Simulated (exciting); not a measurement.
Consider TlF, space group P4/nmm.

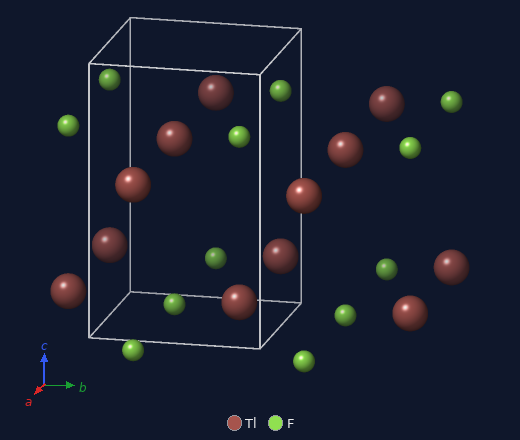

The structure (thallium brown, fluorine green). Bonds to atoms that aren't drawn are left out. 2×2×1 cells are drawn. Some periodic images of atoms are drawn too.

```xyz
4
Lattice="3.7828 0.0000 0.0000 0.0000 3.7828 0.0000 0.0000 0.0000 6.1231" Properties=species:S:1:pos:R:3 pbc="T T T"
Tl    0.0000    1.8914    4.5685
Tl    1.8914    0.0000    1.5547
F     0.0000    1.8914    0.8732
F     1.8914    0.0000    5.2500
```

Absorber: atom 3, with 1 Tl at 2.43 Å and 4 Tl at 2.76 Å (5-fold, site symmetry 4mm). Method: exciting, all-electron LAPW+lo, LDA, exchange and screened direct term (singlet BSE), 4×4×3 shifted k points, 31 conduction bands, |G+q| up to 3 bohr⁻¹, full RPA screening with nempty = 59, Lorentzian half width 0.45 eV.

Q: Predict the F K near-edge structure at this level.

Bound core exciton? Undecided on this mesh: the first bright state (over 5 % of the brightest) lies at -0.48 eV from the Kohn–Sham onset; weaker or dark states reach down to -0.62 eV. Maxima (height): 0.2 eV (1.00), 2.3 eV (0.51), 8.0 eV (0.26), 10.5 eV (0.21), 15.2 eV (0.36) and 18.9 eV (0.24).

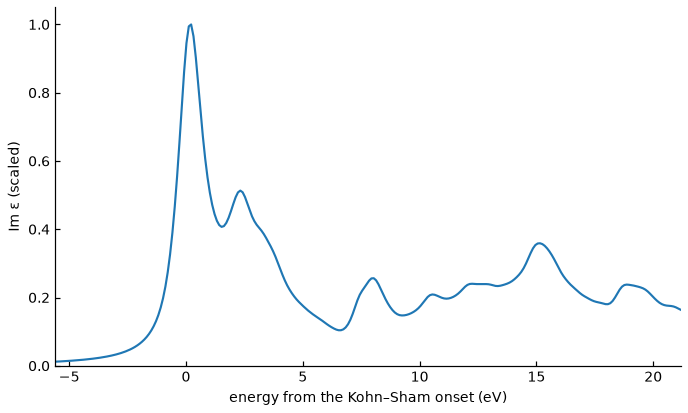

Energy from the Kohn–Sham onset, core level to the lowest empty state found on the meshes used; Im ε in relative units.

Binding energies aren't converged on 48 k points, and fine structure above the first lines is partly noise of the mesh. Exchange and the short-range direct term aren't converged in the kernel cutoff. The zero comes from the shifted mesh, which comes near the band minimum without meeting it. The Kohn–Sham onset, 651 eV, is no photon energy: the scale needs a rigid shift. No quasiparticle correction widens the gap or stretches the bands. Vibrations and energy-dependent lifetimes are left out. The structure is a published determination, not relaxed.

Measured cost of this study's runs, whether or not they are used above (exciting, LDA, LAPW, TlF, 4 atoms, k-mesh 4×4×3), all on 2 MPI ranks of Arm Neoverse V1, shared host:

| run | empty bands | runs | wall time |
| --- | --- | --- | --- |
| SCF | – | 2 | 36 to 44 s each |
| core-level BSE | 31 | 1 | 27 min |

Each time is that of one step. Some steps read the files of earlier runs, which need not all be listed here.

[Banner, clock and machine lines of the logs are left out without a mark of their own.]

[Logs are printed without paths, hosts, clocks, repeated set-up lines and the standing remarks that a program may print on its own settings, such as how far it seeks lower states.]

[Hosts, paths, dates, database ids (printed as entryN), source tags and the programs' standing remarks are cut or masked in the printed files.]
